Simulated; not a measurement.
# GaBr: shape, modes and thermochemistry

The task is to find a stationary geometry of GaBr, then compute its harmonic vibrations to see whether it is a minimum and to get the zero-point energy and entropy, and look at its orbitals and charge.

Method: RKS PBE0-D4/def2-TZVP; program: unnamed code, Gaussian basis.

Levels to be run: relaxation at PBE-D4/def2-SVP; relaxation at PBE0-D4/def2-TZVP; harmonic vibrations at the same level; a single point in def2-TZVPP for the fields.

**The experiment to reproduce.**

From Liu, Meijer, Perez-Rios, Phys. Chem. Chem. Phys. 22 (2020) 24191, for the gas of BrGa: dipole moment 2.45 D.

The results are compared with them further down.

## (1) Where the work starts

SMILES `[Ga][Br]`, 2 atoms, charge 0, spin multiplicity 1.

Atoms are counted from 1 here; the program's logs count them from 0.

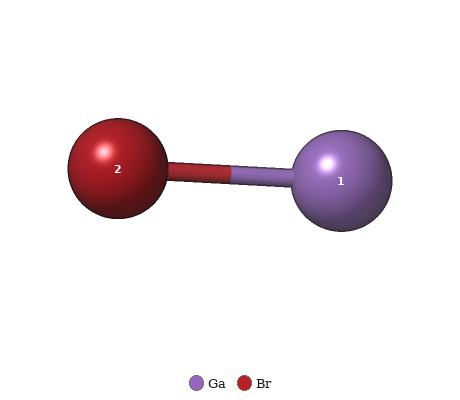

As it starts; gallium purple, bromine red; atoms are numbered from 1 in the order of the file.

Coordinates:

```mol
BrGa
  3D, bonds by distance, orders not assigned

  2  1  0  0  0  0  0  0  0  0999 V2000
    0.0000    0.0000    0.0000 Ga  0  0
    0.0000    0.0000    2.4019 Br  0  0
  1  2  8  0
M  END
```

The start is a force-field geometry with small random shifts, so a cheaper pass at PBE-D4/def2-SVP comes first.

## (2) Geometry optimisation, PBE-D4/def2-SVP (cheap first pass)

in.yaml reads:

```yaml
crystal:
  periodic: [false, false, false]
  atoms:
    - {symbol: Ga, position_ang: [0.000000, 0.000000, 0.000000]}
    - {symbol: Br, position_ang: [0.000000, 0.000000, 2.401950]}
basis:
  gaussian: {orbitals: def2-SVP}
hamiltonian: {xc: pbe, dispersion: d4}
relax: {f_tol: 0.03, max_steps: 200}
```

Started as:

```
$ dft run in.yaml --threads 4 --pin off --events-out ev --progress --plain --max-ram 10444MiB
```

The program printed:

```text
Functional definition: PBE
  name "PBE"
  cite "Perdew, Burke & Ernzerhof, Phys. Rev. Lett. 77, 3865 (1996) doi:10.1103/PhysRevLett.77.3865"
  parent pbe
  parameter kappa = 0.804
  parameter beta = 0.06672455060314922
  exchange = pbe_x(kappa = kappa, mu = beta*pi^2/3)
  correlation = pbe_c(beta = beta)
700 factors; their error is unknown
mean field evaluation 1: about -122391.6241 eV, gradient 2.4e1 eV
mean field evaluation 2: about -122386.0285 eV, gradient 5.1e1 eV
mean field evaluation 4: about -122392.5455 eV, gradient 2.3e0 eV
mean field evaluation 8: about -122392.4888 eV, gradient 2.3e-2 eV
mean field -122392.48883100 eV, -4497.8410039305 hartree, gradient 4.9e-5 eV, S^2 0.000000; 0 other end points of the search recorded, 0 dependent functions left out
the calculation of the forces begins
reference -122392.48885789 eV, -4497.8410049189 hartree; 33, 33 occupied and 31, 31 virtual orbitals, 700 factors
relax step   1: F+E_penalty+E_count = -122392.53338307 eV  Δ(F+E_penalty+E_count) = +0.000e0 eV  max|allowed force component| = 1.161e-1 eV/Å  Δτ_max = 0.0000 Å  (24 SCF iters, accepted)
these checks for a lower state are left out or cut short: starts, cluster_reference, orbital_swaps, neighbouring_geometries, increment
700 factors; their error is unknown
mean field evaluation 16: about -122392.5608 eV, gradient 5.0e-4 eV
mean field -122392.48953991 eV, -4497.8410299825 hartree, gradient 1.3e-5 eV, S^2 0.000000; 0 other end points of the search recorded, 0 dependent functions left out
the calculation of the forces begins
reference -122392.48956677 eV, -4497.8410309699 hartree; 33, 33 occupied and 31, 31 virtual orbitals, 700 factors
relax step   2: F+E_penalty+E_count = -122392.53411559 eV  Δ(F+E_penalty+E_count) = -7.325e-4 eV  max|allowed force component| = 2.496e-3 eV/Å  Δτ_max = 0.0064 Å  (26 SCF iters, accepted)
700 factors; their error is unknown
mean field evaluation 32: about -122392.4895 eV, gradient 5.2e-4 eV
mean field -122392.48953991 eV, -4497.8410299825 hartree, gradient 1.3e-5 eV, S^2 0.000000; 1 other end points of the search recorded, 0 dependent functions left out
the calculation of the forces begins
reference -122392.48956677 eV, -4497.8410309699 hartree; 33, 33 occupied and 31, 31 virtual orbitals, 700 factors
Total energy: -122392.53414246 eV, -4497.8426690959 hartree
Atom 0 at    -0.000000     0.000000     0.006393 Å, force     0.000000     0.000000    -0.002496 eV/Å
Atom 1 at     0.000000    -0.000000     2.395557 Å, force    -0.000000    -0.000000     0.002496 eV/Å
Dipole moment:    -0.000000    -0.000000    -0.431282 e Å
```

Wall time 1 s (4 threads of Arm Neoverse V1, shared host).

Step by step:

```
step  energy from step 1 (eV)  largest force component (eV/Å)
   1                   0.0000                          0.1161
   2                  -0.0007                          0.0025
```

The bond:

| bond | before (Å) | after (Å) | change (Å) |
| --- | --- | --- | --- |
| Ga1–Br2 | 2.402 | 2.389 | -0.013 |

## (3) Optimising with PBE0-D4/def2-TZVP

in.yaml reads:

```yaml
crystal:
  periodic: [false, false, false]
  atoms:
    - {symbol: Ga, position_ang: [-0.000000, 0.000000, 0.006393]}
    - {symbol: Br, position_ang: [0.000000, -0.000000, 2.395557]}
basis:
  gaussian: {orbitals: def2-TZVP}
hamiltonian: {xc: pbe0, dispersion: d4}
relax: {f_tol: 0.005, max_steps: 150}
```

Same command.

The program printed:

```text
Functional definition: PBE0
  name "PBE0"
  cite "Adamo & Barone, J. Chem. Phys. 110, 6158 (1999) doi:10.1063/1.478522"
  cite "Perdew, Burke & Ernzerhof, Phys. Rev. Lett. 77, 3865 (1996) doi:10.1103/PhysRevLett.77.3865"
  parent pbe
  parameter a = 0.25
  parameter kappa = 0.804
  parameter beta = 0.06672455060314922
  exchange = (1 - a)*pbe_x(kappa = kappa, mu = beta*pi^2/3) + a*exact_x
  correlation = pbe_c(beta = beta)
826 factors; their error is unknown
mean field evaluation 1: about -122409.6863 eV, gradient 1.9e1 eV
mean field evaluation 2: about -122408.6897 eV, gradient 3.0e1 eV
mean field evaluation 4: about -122410.4803 eV, gradient 4.9e-1 eV
mean field evaluation 8: about -122411.1080 eV, gradient 1.2e-1 eV
mean field -122411.10805893 eV, -4498.5252479365 hartree, gradient 4.1e-5 eV, S^2 0.000000; 0 other end points of the search recorded, 0 dependent functions left out
the calculation of the forces begins
reference -122411.10807908 eV, -4498.5252486770 hartree; 33, 33 occupied and 63, 63 virtual orbitals, 826 factors
relax step   1: F+E_penalty+E_count = -122411.14556973 eV  Δ(F+E_penalty+E_count) = +0.000e0 eV  max|allowed force component| = 1.392e-1 eV/Å  Δτ_max = 0.0000 Å  (25 SCF iters, accepted)
these checks for a lower state are left out or cut short: starts, cluster_reference, orbital_swaps, neighbouring_geometries, increment
826 factors; their error is unknown
mean field evaluation 16: about -122410.4821 eV, gradient 7.0e-1 eV
mean field -122411.10909992 eV, -4498.5252861921 hartree, gradient 1.2e-5 eV, S^2 0.000000; 0 other end points of the search recorded, 0 dependent functions left out
the calculation of the forces begins
reference -122411.10912004 eV, -4498.5252869317 hartree; 33, 33 occupied and 63, 63 virtual orbitals, 826 factors
relax step   2: F+E_penalty+E_count = -122411.14662685 eV  Δ(F+E_penalty+E_count) = -1.057e-3 eV  max|allowed force component| = 4.571e-3 eV/Å  Δτ_max = 0.0073 Å  (32 SCF iters, accepted)
826 factors; their error is unknown
mean field evaluation 32: about -122408.7899 eV, gradient 2.9e1 eV
mean field -122411.10909992 eV, -4498.5252861921 hartree, gradient 1.2e-5 eV, S^2 0.000000; 1 other end points of the search recorded, 0 dependent functions left out
the calculation of the forces begins
reference -122411.10912004 eV, -4498.5252869317 hartree; 33, 33 occupied and 63, 63 virtual orbitals, 826 factors
Total energy: -122411.14664698 eV, -4498.5266660211 hartree
Atom 0 at     0.000000    -0.000000     0.013677 Å, force    -0.000000    -0.000000     0.004571 eV/Å
Atom 1 at    -0.000000     0.000000     2.388273 Å, force    -0.000000     0.000000    -0.004571 eV/Å
Dipole moment:     0.000000     0.000000    -0.518998 e Å
```

Run time: 2.4 s. Hardware: 4 threads of Arm Neoverse V1, shared host.

Step by step:

```
step  energy from step 1 (eV)  largest force component (eV/Å)
   1                   0.0000                          0.1392
   2                  -0.0011                          0.0046
```

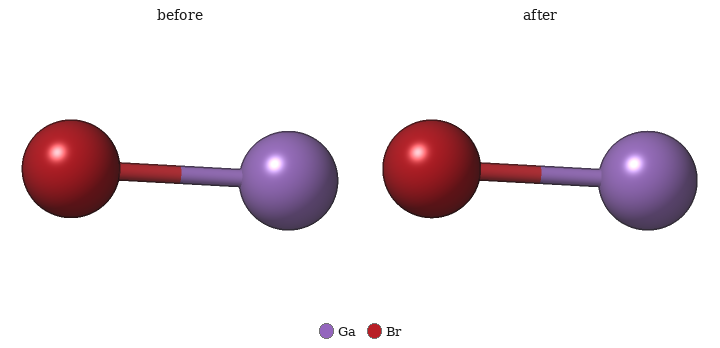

Before and after, at one scale.

The bond:

| bond | before (Å) | after (Å) | change (Å) |
| --- | --- | --- | --- |
| Ga1–Br2 | 2.389 | 2.375 | -0.015 |

Mulliken charges of the relaxed molecule (report file):

```
atom  value (e)
 Ga1       0.36
 Br2      -0.36
```

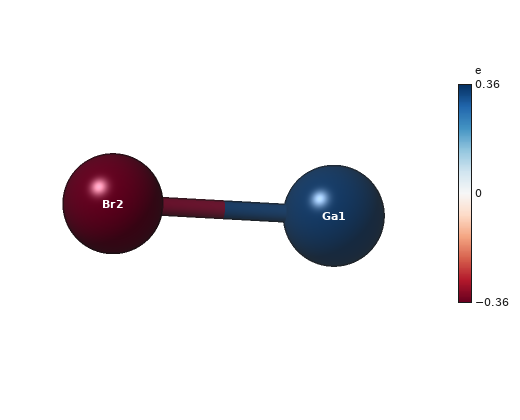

Mulliken charges of the relaxed molecule (report file), as colours on the atoms.

## (4) Harmonic vibrations

in.yaml reads:

```yaml
crystal:
  periodic: [false, false, false]
  atoms:
    - {symbol: Ga, position_ang: [0.000000, -0.000000, 0.013677]}
    - {symbol: Br, position_ang: [-0.000000, 0.000000, 2.388273]}
basis:
  gaussian: {orbitals: def2-TZVP}
hamiltonian: {xc: pbe0, dispersion: d4}
phonons: {temperatures: {t_min: 298.15, t_max: 900, t_step: 200}}
```

Launched as before.

The program printed:

```text
Functional definition: PBE0
  name "PBE0"
  cite "Adamo & Barone, J. Chem. Phys. 110, 6158 (1999) doi:10.1063/1.478522"
  cite "Perdew, Burke & Ernzerhof, Phys. Rev. Lett. 77, 3865 (1996) doi:10.1103/PhysRevLett.77.3865"
  parent pbe
  parameter a = 0.25
  parameter kappa = 0.804
  parameter beta = 0.06672455060314922
  exchange = (1 - a)*pbe_x(kappa = kappa, mu = beta*pi^2/3) + a*exact_x
  correlation = pbe_c(beta = beta)
826 factors; their error is unknown
mean field evaluation 1: about -122409.7110 eV, gradient 1.9e1 eV
mean field evaluation 2: about -122408.7894 eV, gradient 2.9e1 eV
mean field evaluation 4: about -122410.4808 eV, gradient 4.5e-1 eV
mean field evaluation 8: about -122411.1091 eV, gradient 1.2e-1 eV
mean field -122411.10909991 eV, -4498.5252861920 hartree, gradient 4.0e-5 eV, S^2 0.000000; 0 other end points of the search recorded, 0 dependent functions left out
the calculation of the forces begins
reference -122411.10912004 eV, -4498.5252869316 hartree; 33, 33 occupied and 63, 63 virtual orbitals, 826 factors
these checks for a lower state are left out or cut short: stability, starts, cluster_reference, orbital_swaps, neighbouring_geometries, increment
826 factors; their error is unknown
mean field evaluation 16: about -122410.4824 eV, gradient 4.0e-1 eV
mean field -122411.10909991 eV, -4498.5252861919 hartree, gradient 6.3e-7 eV, S^2 0.000000; 0 other end points of the search recorded, 0 dependent functions left out
the calculation of the forces begins
reference -122411.10912004 eV, -4498.5252869315 hartree; 33, 33 occupied and 63, 63 virtual orbitals, 826 factors
these checks for a lower state are left out or cut short: stability, starts, cluster_reference, orbital_swaps, neighbouring_geometries, increment
826 factors; their error is unknown
mean field -122411.10909991 eV, -4498.5252861919 hartree, gradient 6.3e-7 eV, S^2 0.000000; 0 other end points of the search recorded, 0 dependent functions left out
the calculation of the forces begins
reference -122411.10912004 eV, -4498.5252869315 hartree; 33, 33 occupied and 63, 63 virtual orbitals, 826 factors
these checks for a lower state are left out or cut short: stability, starts, cluster_reference, orbital_swaps, neighbouring_geometries, increment
826 factors; their error is unknown
mean field evaluation 32: about -122410.4824 eV, gradient 4.0e-1 eV
mean field -122411.10909991 eV, -4498.5252861919 hartree, gradient 6.3e-7 eV, S^2 0.000000; 0 other end points of the search recorded, 0 dependent functions left out
the calculation of the forces begins
reference -122411.10912004 eV, -4498.5252869315 hartree; 33, 33 occupied and 63, 63 virtual orbitals, 826 factors
these checks for a lower state are left out or cut short: stability, starts, cluster_reference, orbital_swaps, neighbouring_geometries, increment
826 factors; their error is unknown
mean field -122411.10909991 eV, -4498.5252861919 hartree, gradient 6.3e-7 eV, S^2 0.000000; 0 other end points of the search recorded, 0 dependent functions left out
the calculation of the forces begins
reference -122411.10912004 eV, -4498.5252869315 hartree; 33, 33 occupied and 63, 63 virtual orbitals, 826 factors
these checks for a lower state are left out or cut short: stability, starts, cluster_reference, orbital_swaps, neighbouring_geometries, increment
826 factors; their error is unknown
mean field -122411.10907878 eV, -4498.5252854154 hartree, gradient 6.3e-7 eV, S^2 0.000000; 0 other end points of the search recorded, 0 dependent functions left out
the calculation of the forces begins
reference -122411.10909890 eV, -4498.5252861548 hartree; 33, 33 occupied and 63, 63 virtual orbitals, 826 factors
these checks for a lower state are left out or cut short: stability, starts, cluster_reference, orbital_swaps, neighbouring_geometries, increment
826 factors; their error is unknown
mean field -122411.10906157 eV, -4498.5252847830 hartree, gradient 6.3e-7 eV, S^2 0.000000; 0 other end points of the search recorded, 0 dependent functions left out
the calculation of the forces begins
reference -122411.10908170 eV, -4498.5252855227 hartree; 33, 33 occupied and 63, 63 virtual orbitals, 826 factors
these checks for a lower state are left out or cut short: stability, starts, cluster_reference, orbital_swaps, neighbouring_geometries, increment
826 factors; their error is unknown
mean field evaluation 64: about -122410.4824 eV, gradient 4.0e-1 eV
mean field -122411.10909991 eV, -4498.5252861919 hartree, gradient 6.3e-7 eV, S^2 0.000000; 0 other end points of the search recorded, 0 dependent functions left out
the calculation of the forces begins
reference -122411.10912004 eV, -4498.5252869315 hartree; 33, 33 occupied and 63, 63 virtual orbitals, 826 factors
these checks for a lower state are left out or cut short: stability, starts, cluster_reference, orbital_swaps, neighbouring_geometries, increment
826 factors; their error is unknown
mean field -122411.10909991 eV, -4498.5252861919 hartree, gradient 6.3e-7 eV, S^2 0.000000; 0 other end points of the search recorded, 0 dependent functions left out
the calculation of the forces begins
reference -122411.10912004 eV, -4498.5252869315 hartree; 33, 33 occupied and 63, 63 virtual orbitals, 826 factors
these checks for a lower state are left out or cut short: stability, starts, cluster_reference, orbital_swaps, neighbouring_geometries, increment
826 factors; their error is unknown
mean field -122411.10909991 eV, -4498.5252861919 hartree, gradient 6.3e-7 eV, S^2 0.000000; 0 other end points of the search recorded, 0 dependent functions left out
the calculation of the forces begins
reference -122411.10912004 eV, -4498.5252869315 hartree; 33, 33 occupied and 63, 63 virtual orbitals, 826 factors
these checks for a lower state are left out or cut short: stability, starts, cluster_reference, orbital_swaps, neighbouring_geometries, increment
826 factors; their error is unknown
mean field -122411.10909991 eV, -4498.5252861919 hartree, gradient 6.3e-7 eV, S^2 0.000000; 0 other end points of the search recorded, 0 dependent functions left out
the calculation of the forces begins
reference -122411.10912004 eV, -4498.5252869315 hartree; 33, 33 occupied and 63, 63 virtual orbitals, 826 factors
these checks for a lower state are left out or cut short: stability, starts, cluster_reference, orbital_swaps, neighbouring_geometries, increment
826 factors; their error is unknown
mean field evaluation 96: about -122410.4824 eV, gradient 4.1e-1 eV
mean field -122411.10906157 eV, -4498.5252847830 hartree, gradient 6.3e-7 eV, S^2 0.000000; 0 other end points of the search recorded, 0 dependent functions left out
the calculation of the forces begins
reference -122411.10908170 eV, -4498.5252855227 hartree; 33, 33 occupied and 63, 63 virtual orbitals, 826 factors
these checks for a lower state are left out or cut short: stability, starts, cluster_reference, orbital_swaps, neighbouring_geometries, increment
826 factors; their error is unknown
mean field -122411.10907878 eV, -4498.5252854154 hartree, gradient 6.3e-7 eV, S^2 0.000000; 0 other end points of the search recorded, 0 dependent functions left out
the calculation of the forces begins
reference -122411.10909890 eV, -4498.5252861548 hartree; 33, 33 occupied and 63, 63 virtual orbitals, 826 factors
Total energy: -122411.14664698 eV, -4498.5266660211 hartree
Atom 0 at     0.000000     0.000000     0.013677 Å, force     0.000000     0.000000     0.004575 eV/Å
Atom 1 at     0.000000     0.000000     2.388273 Å, force    -0.000000    -0.000000    -0.004575 eV/Å
Dipole moment:     0.000000    -0.000000    -0.518999 e Å
Vibrations: 263.65 cm⁻¹, zero-point energy 0.016344 eV
```

It took 8 s on 4 threads of Arm Neoverse V1, shared host.

Motions are named by where the mode's potential energy lies. Wavenumbers, unscaled:

```csv
mode,cm⁻¹,motion
1,264,Ga–Br stretch
```

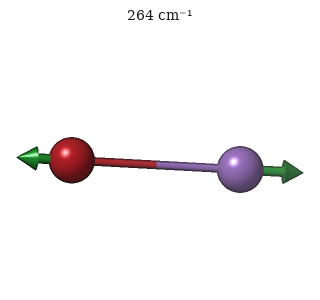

Displacements of 1 modes, as arrows.

Ideal gas, rigid rotor and harmonic oscillator at 298.15 K and 1 bar, with symmetry number 1:

| term | value |
| --- | --- |
| zero-point energy | 1.6 kJ/mol |
| H(298) − E | 11.5 kJ/mol |
| entropy, translation | 171.3 J/(mol K) |
| entropy, rotation | 73.6 J/(mol K) |
| entropy, vibration | 6.9 J/(mol K) |
| entropy, total | 251.8 J/(mol K) |

## (5) Fields at the relaxed geometry

Edit in.yaml of step 4 so:

```diff
@@ -6,4 +6,4 @@
 basis:
-  gaussian: {orbitals: def2-TZVP}
+  gaussian: {orbitals: def2-TZVPP}
 hamiltonian: {xc: pbe0, dispersion: d4}
-phonons: {temperatures: {t_min: 298.15, t_max: 900, t_step: 200}}
+output: {orbitals: {seedname: orbitals}}
```

The command is unchanged.

The program printed:

```text
Functional definition: PBE0
  name "PBE0"
  cite "Adamo & Barone, J. Chem. Phys. 110, 6158 (1999) doi:10.1063/1.478522"
  cite "Perdew, Burke & Ernzerhof, Phys. Rev. Lett. 77, 3865 (1996) doi:10.1103/PhysRevLett.77.3865"
  parent pbe
  parameter a = 0.25
  parameter kappa = 0.804
  parameter beta = 0.06672455060314922
  exchange = (1 - a)*pbe_x(kappa = kappa, mu = beta*pi^2/3) + a*exact_x
  correlation = pbe_c(beta = beta)
826 factors; their error is unknown
mean field evaluation 1: about -122409.7110 eV, gradient 1.9e1 eV
mean field evaluation 2: about -122408.7894 eV, gradient 2.9e1 eV
mean field evaluation 4: about -122410.4808 eV, gradient 4.5e-1 eV
mean field evaluation 8: about -122411.1091 eV, gradient 1.2e-1 eV
mean field -122411.10909992 eV, -4498.5252861924 hartree, gradient 1.5e-5 eV, S^2 0.000000; 0 other end points of the search recorded, 0 dependent functions left out
reference -122411.10912005 eV, -4498.5252869320 hartree; 33, 33 occupied and 63, 63 virtual orbitals, 826 factors
Total energy: -122411.14664698 eV, -4498.5266660214 hartree
```

It took 0.6 s on 4 threads of Arm Neoverse V1, shared host.

The fields below are evaluated on a grid from the run's orbitals.

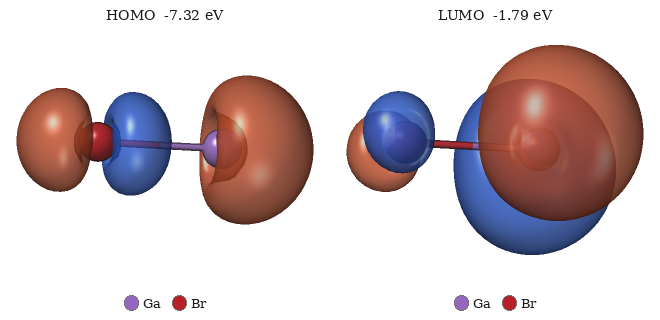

PBE0-D4/def2-TZVPP orbitals near the gap, drawn at the value that encloses 70 % of each; the two colours are the two signs.

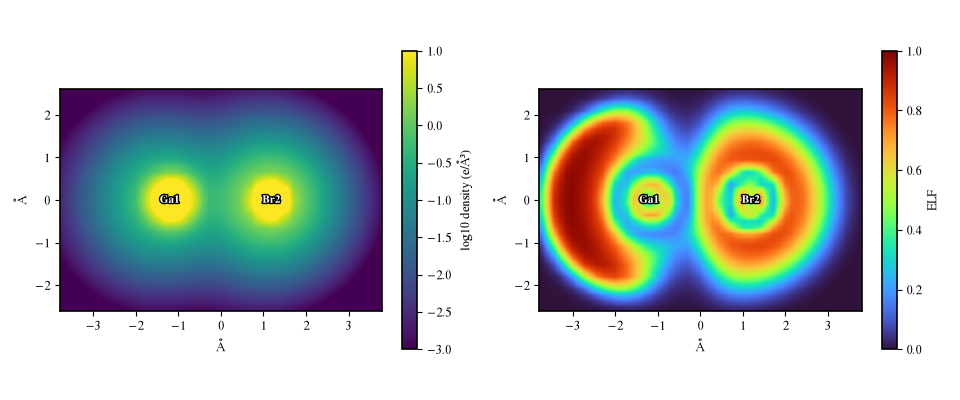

Density (left) and ELF (right) in a plane through or near 2 of the atoms.

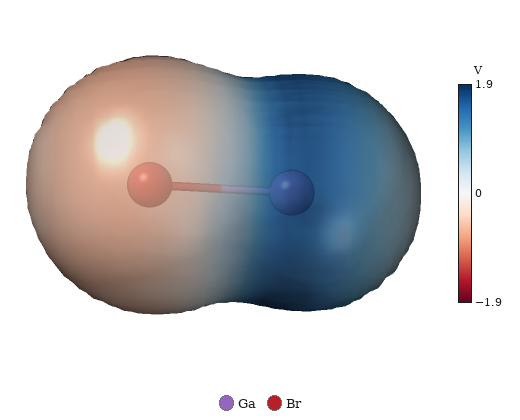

The potential that a unit positive charge feels on the 0.002 e/bohr³ surface, from the 1st to the 99th percentile, from -0.65 V near Br2 to 1.90 V near Ga1.

## (6) What came out

| quantity | value |
| --- | --- |
| point group | C∞v |
| steps | 2 + 2 |
| shift from the start (rms) | 0.014 Å |
| total energy | -122411.1466 eV |
| dispersion term | -38 meV |
| dipole moment | 2.49 D |
| wavenumber | 264 cm⁻¹ |
| zero-point energy | 1.6 kJ/mol |
| entropy at 298.15 K | 251.8 J/(mol K) |
| HOMO, LUMO | -7.32, -1.79 eV |

The relaxed geometry lies 0.014 Å (rms) from the start; Ga1–Br2 went from 2.402 to 2.375 Å. No mode is imaginary: a true minimum at this level. The stiffest mode, 264 cm⁻¹, is a Ga–Br stretch. The largest Mulliken charge, -0.36 e, sits on Br2. The HOMO lies mostly on Ga1 60 %; Br2 40 % and the LUMO on Ga1 91 %; Br2 9 %.

A measured value is 2.45 D (Liu, Meijer, Perez-Rios, Phys. Chem. Chem. Phys. 22 (2020) 24191). The calculated dipole of 2.49 D is off by +0.04 D.
